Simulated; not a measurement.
# Ca on the Si site in CaMg₃Si₄O₁₂: how the atoms around it move

Ca on the Si site in CaMg₃Si₄O₁₂, a crystal with space group C2: charge state −1, in a supercell of 80 atoms whose total spin moment was set to 1 μB. The atoms were relaxed with PBEsol.

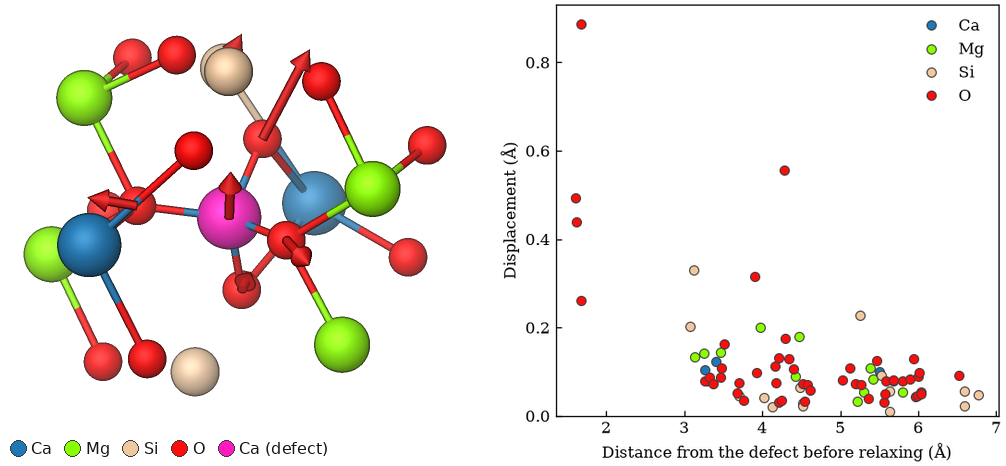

Left: the surroundings of the defect before relaxing, with arrows 2 times as long as the displacements. Right: how far each other atom moves.

The nearest neighbours of the Ca atom are four O. Their distance from it grows from 1.64 to 2.11 Å on average. Ca itself leaves the site's centre by 0.49 Å. The largest displacement of another atom is 0.89 Å; beyond 4.8 Å, half the shortest distance between a defect and its periodic image, no atom moves by more than 0.23 Å.

Run time: 4.4 min on 4 threads of Intel Xeon Platinum 8175M at 2.50GHz (Skylake/Cascade Lake), shared host (relaxation of atoms, PBEsol, spin-polarised, Ca5Mg12Si15O48, 80 atoms, charge -1, k-mesh 1×1×1, cutoff 420 eV).
